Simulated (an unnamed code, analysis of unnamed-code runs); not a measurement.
# H centre (neutral interstitial F) in BaF2: hyperfine coupling against experiment, part 2 of 2

Aim: the hyperfine coupling of the H centre (neutral interstitial F) in BaF2, to be set beside the measurement. Set-up: PBE, 96-site cell, measured lattice, 420 eV, k: the single point 1/4 1/4 1/4 then 2x2x2 shifted 0.5 0.5 0.5. The model is a cell of 96 host atoms with 1 F put in. The isotropic coupling follows from the spin density at the nucleus, the nuclear g-factor and the total spin. The measured lattice removes the functional's error in the volume.

unnamed code; PBE, 96-site cell, measured lattice, 420 eV, k: the single point 1/4 1/4 1/4 then 2x2x2 shifted 0.5 0.5 0.5.

So far: The starting structure; Relaxation, charge 0.

## Step 2: Relaxation, charge 0 (continued)

Level of this step: plane-wave PAW DFT, PBE; relaxation of all atoms of a defect supercell (unnamed code).

The steps of the relaxation:

| step | energy less that of the first step (eV) | largest force component (eV/Å) |
| --- | --- | --- |
| 1 | 0.0000 | 0.9012 |
| 2 | -0.2098 | 0.4254 |
| 3 | -0.4316 | 0.0886 |
| 4 | -0.4571 | 0.0576 |
| 5 | -0.4599 | 0.0546 |
| 6 | -0.4624 | 0.0351 |
| 7 | -0.4644 | 0.0125 |
| 8 | -0.4644 | 0.0125 |

The run keeps the 6 symmetry operations that it works with, so distortions that break them were not tested.

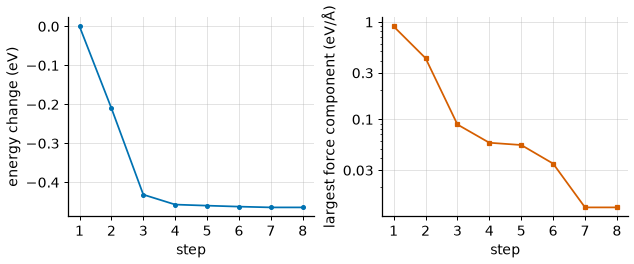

Energy and largest force along the relaxation.

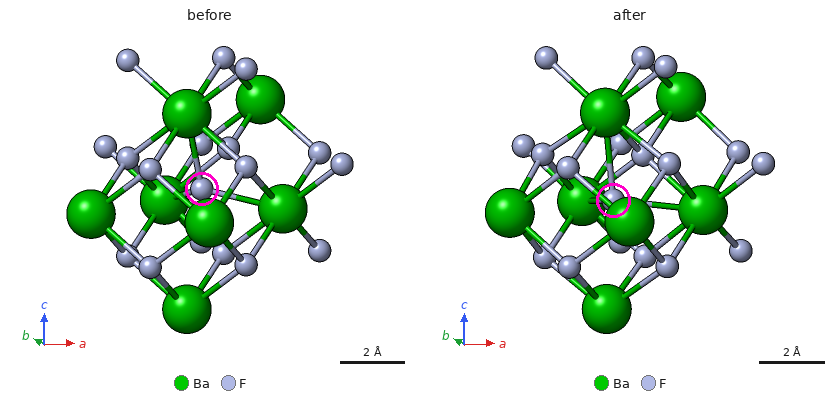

Before and after: the atoms that start within 5 Å of the centre. F97, which moves most, is ringed if it is among them.

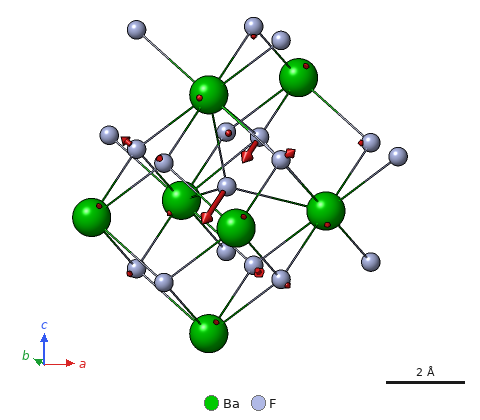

Displacements in the relaxation near the centre, exaggerated; the longest in the cell stands for 0.57 Å.

The atoms that moved most (Å):

| atom | dx | dy | dz | length |
| --- | --- | --- | --- | --- |
| F97 | -0.327 | -0.327 | -0.327 | 0.566 |
| F12 | -0.210 | -0.210 | -0.210 | 0.365 |
| F7 | 0.085 | -0.097 | 0.085 | 0.154 |
| F8 | 0.085 | 0.085 | -0.097 | 0.154 |
| F6 | -0.097 | 0.085 | 0.085 | 0.154 |
| F9 | -0.038 | -0.038 | 0.036 | 0.065 |
| F10 | -0.038 | 0.036 | -0.038 | 0.065 |
| F11 | 0.036 | -0.038 | -0.038 | 0.065 |

Neighbours of F97 at the end:

| atom | distance (Å) |
| --- | --- |
| F12 | 2.152 |
| F6 | 2.712 |
| F8 | 2.712 |
| F7 | 2.712 |
| Ba16 | 2.837 |
| Ba50 | 2.837 |
| Ba27 | 2.837 |
| F11 | 2.964 |
| F10 | 2.964 |
| F9 | 2.964 |

Numbers from this step:

* free energy: -243122.1067 eV
* total moment: 1.000 μB
* integral of the absolute spin density: 1.098 μB
* spin contamination: 0.002167

The relaxation ends 4.8 meV an atom lower, with a largest force component of 0.012 eV/Å.

## Step 3: Contact spin densities

The relaxed structure is kept, and the final numbers are taken at the final level and k-points.

This step: plane-wave PAW DFT, PBE; single point of a defect supercell.

The input, point/input.yaml:

```yaml
crystal:
  lattice:
    - [12.4002, 0.0, 0.0]
    - [0.0, 12.4002, 0.0]
    - [0.0, 0.0, 12.4002]
  atoms:
    - { symbol: Ba, position: [0.001496722, 0.001496722, 0.001496722] }
    - { symbol: Ba, position: [0.002411706, 0.252416677, 0.252416677] }
[... 3 atom lines left out ...]
    - { symbol: F, position: [0.117160282, 0.381828166, 0.381828166] }
    - { symbol: F, position: [0.381828166, 0.117160282, 0.381828166] }
    - { symbol: F, position: [0.381828166, 0.381828166, 0.117160282] }
[... 3 atom lines left out ...]
    - { symbol: F, position: [0.374325612, 0.374325612, 0.374325612] }
[... 3 atom lines left out ...]
    - { symbol: Ba, position: [0.24660445, 0.24660445, 0.499633821] }
[... 3 atom lines left out ...]
    - { symbol: F, position: [0.374996678, 0.374996678, 0.619977624] }
[... 6 atom lines left out ...]
    - { symbol: Ba, position: [0.24660445, 0.499633821, 0.24660445] }
[... 3 atom lines left out ...]
    - { symbol: F, position: [0.374996678, 0.619977624, 0.374996678] }
[... 18 atom lines left out ...]
    - { symbol: Ba, position: [0.499633821, 0.24660445, 0.24660445] }
[... 3 atom lines left out ...]
    - { symbol: F, position: [0.619977624, 0.374996678, 0.374996678] }
[... 30 atom lines left out ...]
    - { symbol: Ba, position: [0.502737437, 0.502737437, 0.502737437] }
[... 11 atom lines left out ...]
    - { symbol: F, position: [0.274151055, 0.274151055, 0.274151055] }
basis:
  ecutwfc: 420
  xc_grid: 2
hamiltonian:
  xc: pbe
kpoints:
  mp_grid: { grid: [2, 2, 2], shift: [0.5, 0.5, 0.5] }
magnetization:
  spin_polarized: true
  initial_magnetization: 1
  spin_locking: { lock_magnetization: hard }
scf:
  occupations: { method: fermi_dirac, width: 0.01 }
  max_iter: 120
output:
  forces: true
  efg: {}
  eigenvalues: true
checkpoint:
  read: "../relax.run"
```

Command:

```console
$ dft run input.yaml --threads 4 --pin off --max-ram 7536MiB --backend cpu --events-out ev --progress --plain --runs-dir out
```

Numbers of over 12 decimals in the logs are rounded to 6 here.

What it wrote:

```text
[...]
Ba: output.efg is read without spin–orbit coupling, which moves field gradients at and beside such atoms by some per cent and up to a factor of two; PAW files take it under magnetization.noncollinear and magnetization.spin_orbit
[...]
Crystal: 97 atoms, lattice volume = 1906.716 Å³
Basis set: ecut = 420 eV, 37385 PW (Γ), exchange–correlation on 180×180×180 points (8 copies of the dense FFT grid, shifted against one another)
Bands: 485, of which v1, the nominal top of the filled ones, is band 388 counted from 1 (387 counted from 0)
Symmetry: 6 space group operations
[...]
k-points: 2 of 8 (time reversal used)
[...]
Starting moments: Σ|m| = 1 μB on 97 of 97 sites; this step starts from the density that it was given
[...]
atom  12  F  V_zz =   +16.036721   η = 0.0000   by run symmetry: allowed
[...]
atom  16  Ba V_zz =    -3.413714   η = 0.0491   by run symmetry: allowed
[...]
atom  27  Ba V_zz =    -3.413714   η = 0.0491   by run symmetry: allowed
[...]
atom  31  F  V_zz =    +0.637079   η = 0.0157   by run symmetry: allowed
[...]
atom  50  Ba V_zz =    -3.413714   η = 0.0491   by run symmetry: allowed
[...]
atom  85  Ba V_zz =    +5.787270   η = 0.0000   by run symmetry: allowed
[...]
atom  97  F  V_zz =   +27.145231   η = 0.0000   by run symmetry: allowed
[...]
--- Band table (eV) ---
[...]
[... further k-points left out ...]
[key lines of the parts left out:]
SCF converged after 7 iterations
Magnetization: 1.0000 μB (388.0000 up, 387.0000 down)
Free energy (F): -243122.105739 eV
Fermi energy:    3.374463 (↑ 6.797814, ↓ 3.374307) eV
```

Elapsed: 7.6 min, on 4 threads of Arm Neoverse V1, shared host; peak memory 5.8 GiB.

In the SCF lines HF is the Harris–Foulkes energy and dr2 the Hartree energy of the density residual, in eV; the loop may stop once dr2 is under the threshold and the program's other checks hold. Hψ counts applications of the Hamiltonian.

Numbers from this step:

| Property | Result |
| --- | --- |
| free energy | -243122.1057 eV |
| total moment | 1.0000 μB |
| integral of the absolute spin density | 1.098 μB |
| spin contamination | 0.002172 |

The largest moments in the atoms' spheres: F97 0.49, F12 0.32, F5 0.03, F9 0.02, F11 0.02, F10 0.02 μB.

Contact couplings A = (2/3) μ0 ge μB gN μN ρs / (2S h), for each element's most abundant magnetic isotope:

| atom | isotope | distance from the centre (Å) | contact spin density (e/Å³) | A (MHz) |
| --- | --- | --- | --- | --- |
| F12 | 19F | 0.79 | 0.335 | 208.9 |
| F97 | 19F | 1.37 | 0.275 | 171.3 |
| F5 | 19F | 4.54 | 0.0130 | 8.1 |
| Ba16 | 137Ba | 2.57 | -0.0869 | -6.4 |
| Ba27 | 137Ba | 2.57 | -0.0869 | -6.4 |
| Ba50 | 137Ba | 2.57 | -0.0869 | -6.4 |
| F9 | 19F | 3.82 | 0.00948 | 5.9 |
| F10 | 19F | 3.82 | 0.00948 | 5.9 |
| F11 | 19F | 3.82 | 0.00948 | 5.9 |
| F89 | 19F | 6.16 | 0.00812 | 5.1 |

## Step 4: What came out

- 19F on the interstitial side, contact part: 171.3 MHz
- 19F on the lattice side, contact part: 208.9 MHz
- integral of the absolute spin density: 1.10 μB
- time of the whole chain: 25 min on 4 threads

What this shows: 19F on the interstitial side, contact part: computed 171.3 MHz, measured 742.7 MHz; 571.4 MHz (77 %) below the measurement. 19F on the lattice side, contact part: computed 208.9 MHz, measured 689.4 MHz; 480.5 MHz (70 %) below the measurement. Only the isotropic (Fermi contact) part is computed, with core polarisation; no vibrational averaging.

[Logs are printed without paths, hosts, clocks, repeated set-up lines and the standing remarks that a program may print on its own settings, such as how far it seeks lower states.]

[Hosts, paths, dates, database ids (printed as entryN), source tags and the programs' standing remarks are cut or masked in the printed files.]

[For some hosts the program warned that the k-mesh of the response run may be too coarse for force constants and the static dielectric constant; such warnings are not shown here.]
